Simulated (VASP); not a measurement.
# Which axis? Three views of FeS₂

Marcasite (FeS₂), orthorhombic, space group Pnnm (No. 58), with a = 4.438 Å, b = 5.412 Å and c = 3.390 Å. This is the relaxed structure, by PBE in VASP.

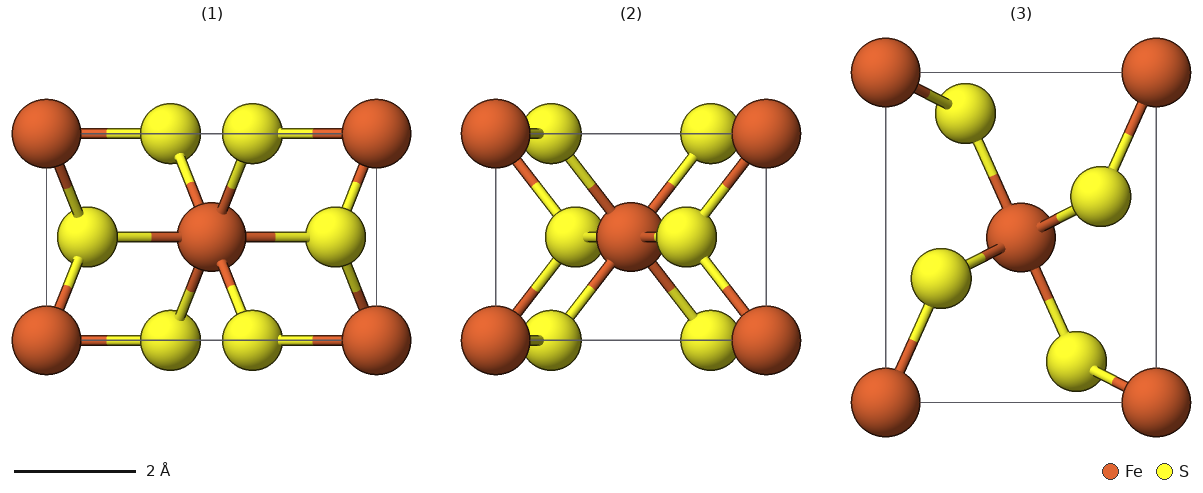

**Panel (1) looks down which axis?** Down a: its outline is spanned by b and c (5.41 by 3.39 Å), which the scale bar confirms.

**Panel (2) looks down which axis?** Down b: its outline is spanned by a and c (4.44 by 3.39 Å), which the scale bar confirms.

**Panel (3) looks down which axis?** Down c: its outline is spanned by a and b (4.44 by 5.41 Å), which the scale bar confirms.

Atoms that lie behind one another merge in such a view: the 15 balls drawn show at 11 places down a, 11 places down b and 9 places down c.

Run time: 5.7 min on 2 MPI ranks of Intel Xeon Platinum 8488C (Sapphire Rapids), shared host (VASP, cell relaxation, PBE, spin-polarised, FeS2, 6 atoms, k-mesh 6×5×8, cutoff 520 eV).
